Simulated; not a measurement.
# Band structure of PbSe

Clausthalite (PbSe) (space group Fm3̄m, No. 225); a = 6.121 Å. The plot shows bands calculated with the PBE functional (a plane-wave cutoff of 420 eV and 10 × 10 × 10 k-points). Dots are the computed points. Zero is the top of the valence band.

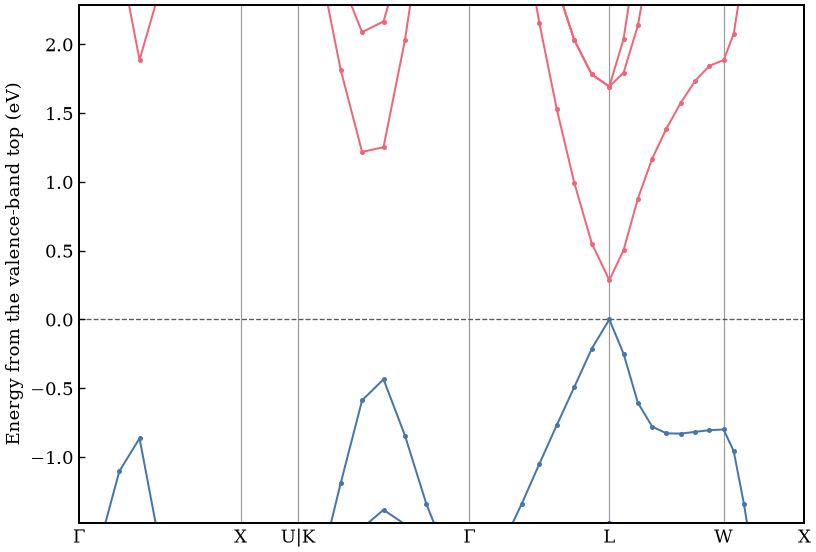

Both band edges lie at L on this path. The smallest gap on the path, 0.29 eV, is a vertical one to within 0.01 eV. The run leaves out spin–orbit coupling, which for Pb splits and shifts bands noticeably.

What the underlying runs cost (PBE, PbSe, 2 atoms, k-mesh 10×10×10, cutoff 420 eV), all on 4 threads of Arm Neoverse V1, shared host:

| run | dense mesh | wall time |
| --- | --- | --- |
| SCF | – | 0.97 s |
| SCF, dense-mesh levels and bands, from a saved state | 14×14×14 | 2.1 s |
